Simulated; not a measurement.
# Structure of V₂CuO₆

V₂CuO₆, triclinic, space group P1̄ (No. 2), a = 3.588 Å, b = 4.959 Å, c = 6.728 Å, α = 79.7°, β = 86.1° and γ = 74.7°. Cell and atoms were relaxed with PBEsol.

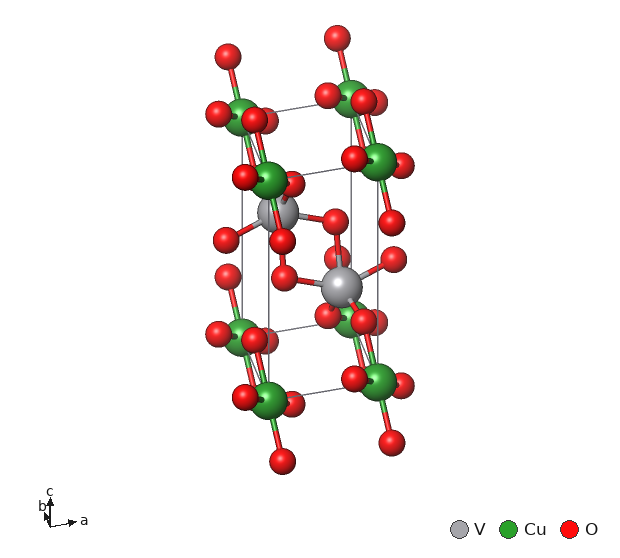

Thin lines mark the conventional cell. Atoms beyond the cell are drawn where they complete the neighbours of those inside.

Each V has five O neighbours, two at 1.66–1.67 Å and three at 1.87–1.99 Å. Each Cu has four O neighbours, 1.88–1.92 Å away, in a flat square. Taken together, the bonds run through the whole crystal in three dimensions.

The conventional cell holds 1 formula unit in 113.6 Å³, which makes a density of 3.82 g/cm³.

Cost of the run (cell relaxation, PBEsol, spin-polarised, V2CuO6, 9 atoms, k-mesh 8×6×4, cutoff 420 eV): 3.9 min of wall time on 4 threads of Arm Neoverse V2, shared host.
